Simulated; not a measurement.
# GaAsH (quartet): relaxing a cheap start

Where does this start of GaAsH (quartet) end when it is relaxed?

Computed with an electronic-structure code, Gaussian basis. Level: UKS PBE0/def2-TZVP.

## Step 1: The system as given

3 atoms, charge 0, spin multiplicity 4.

Atoms are counted from 1 here; the program's logs count them from 0.

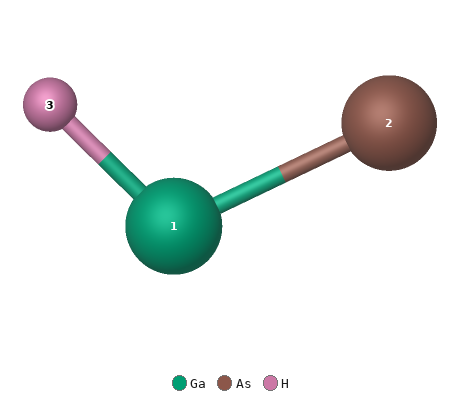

The starting geometry (gallium teal, arsenic brown, hydrogen pink); atoms are numbered from 1 in the order of the file.

The start was built by rule and, where that kept it together, relaxed with GFN2-xTB. Sticks and bond lists go by distance. No spin-orbit coupling is included. 

## Step 2: Relaxation

Contents of in.yaml:

```yaml
crystal:
  periodic: [false, false, false]
  atoms:
    - {symbol: Ga, position_ang: [-1.345168, -0.177404, -0.002499]}
    - {symbol: As, position_ang: [1.281624, 0.144401, 0.002330]}
    - {symbol: H, position_ang: [-2.214583, 1.538189, -0.000323]}
basis:
  gaussian: {orbitals: def2-TZVP}
magnetization: {spin_polarized: true, initial_magnetization: 3}
hamiltonian: {xc: pbe0}
relax: {f_tol: 0.004, max_steps: 80}
```

Started as:

```sh
> dft run in.yaml --threads 1 --pin off --events-out ev --progress --plain --max-ram 2176MiB
```

The program printed, shortened:

```text
Functional definition: PBE0
  name "PBE0"
  cite "Adamo & Barone, J. Chem. Phys. 110, 6158 (1999) doi:10.1063/1.478522"
  cite "Perdew, Burke & Ernzerhof, Phys. Rev. Lett. 77, 3865 (1996) doi:10.1103/PhysRevLett.77.3865"
  parent pbe
[...]
721 factors; integrals over basis functions are off by at most 2.7e-4 eV
[...]
mean field -113218.91080567 eV, -4160.7182295743 hartree, gradient 3.2e-5 eV, S^2 3.764285; 0 other end points of the search recorded, 0 dependent functions left out
[...]
reference -113218.91083139 eV, -4160.7182305195 hartree; 34, 31 occupied and 68, 71 virtual orbitals, 721 factors
relax step   1: F+E_penalty+E_count = -113218.91080567 eV  Δ(F+E_penalty+E_count) = +0.000e0 eV  max|allowed force component| = 1.670e0 eV/Å  Δτ_max = 0.0000 Å  (36 SCF iters, accepted)
[...]
relax step   4: F+E_penalty+E_count = -113219.28611720 eV  Δ(F+E_penalty+E_count) = -6.088e-4 eV  max|allowed force component| = 2.265e-2 eV/Å  Δτ_max = 0.0159 Å  (34 SCF iters, accepted)
[...]
relax step   5: F+E_penalty+E_count = -113219.28616233 eV  Δ(F+E_penalty+E_count) = -4.513e-5 eV  max|allowed force component| = 8.887e-4 eV/Å  Δτ_max = 0.0029 Å  (32 SCF iters, accepted)
721 factors; integrals over basis functions are off by at most 4.3e-4 eV
[...]
mean field -113219.28616233 eV, -4160.7320236771 hartree, gradient 2.1e-5 eV, S^2 3.758240; 3 other end points of the search recorded, 0 dependent functions left out
[...]
reference -113219.28618828 eV, -4160.7320246307 hartree; 34, 31 occupied and 68, 71 virtual orbitals, 721 factors
Total energy: -113219.28618828 eV, -4160.7320246307 hartree
Atom 0 at    -1.332042    -0.028118    -0.002169 Å, force     0.000889     0.000038     0.000001 eV/Å
Atom 1 at     1.171878     0.146697     0.002161 Å, force    -0.000762    -0.000103    -0.000001 eV/Å
Atom 2 at    -2.117963     1.386607    -0.000484 Å, force    -0.000126     0.000065    -0.000000 eV/Å
Dipole moment:    -0.045419    -0.098343    -0.000276 e Å
```

Wall time 20 s (1 thread of Intel Xeon 6975P-C, shared host); peak memory 0.26 GiB.

The steps of the relaxation:

| step | energy from step 1 (eV) | largest force component (eV/Å) |
| --- | --- | --- |
| 1 | 0.0000 | 1.6702 |
| 2 | -0.3294 | 0.8593 |
| 3 | -0.3747 | 0.0819 |
| 4 | -0.3753 | 0.0226 |
| 5 | -0.3754 | 0.0009 |

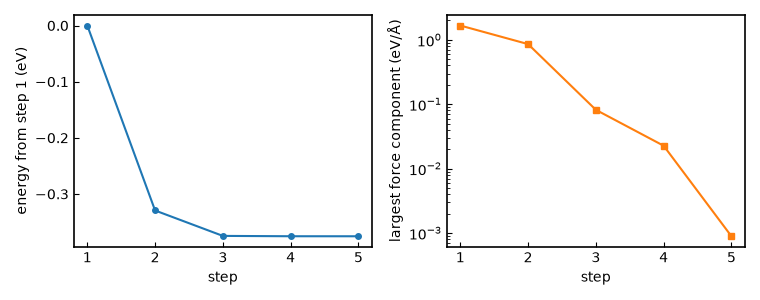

Energy and force, step by step.

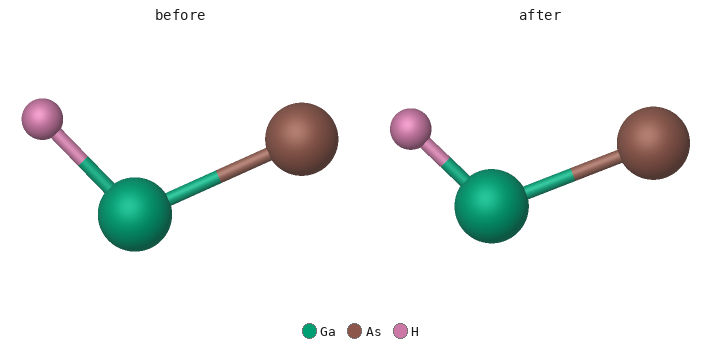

The geometry before (left) and after (right).

Bonds that changed most:

| bond | before (Å) | after (Å) | change (Å) |
| --- | --- | --- | --- |
| Ga1–H3 | 1.923 | 1.618 | -0.305 |
| Ga1–As2 | 2.646 | 2.510 | -0.136 |

Mulliken charges at the end point, from the report:

| atom | value (e) |
| --- | --- |
| Ga1 | 0.24 |
| As2 | -0.16 |
| H3 | -0.09 |

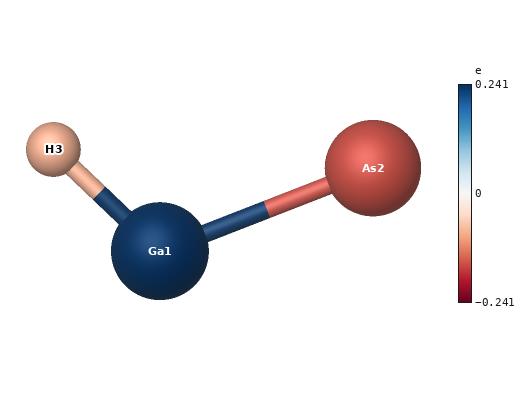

Mulliken charges at the end point, from the report, as colours on the atoms.

At the end: Bond lengths: Ga1–As2 2.510 Å, Ga1–H3 1.618 Å. Angles: As2–Ga1–H3 115.1°.

## Step 3: What came out

| quantity | value |
| --- | --- |
| steps | 5 |
| energy gained | 0.375 eV |
| shift from the start (rms) | 0.149 Å |
| total energy | -113219.2862 eV |
| dipole moment | 0.52 D |
| ⟨S²⟩ | 3.758 |

**Reading.** The bonds of the start are those of the end. Ga1–H3 went from 1.923 to 1.618 Å. No vibrations were run, so this is a stationary point, not a proven minimum, and this spin need not be the ground state's.
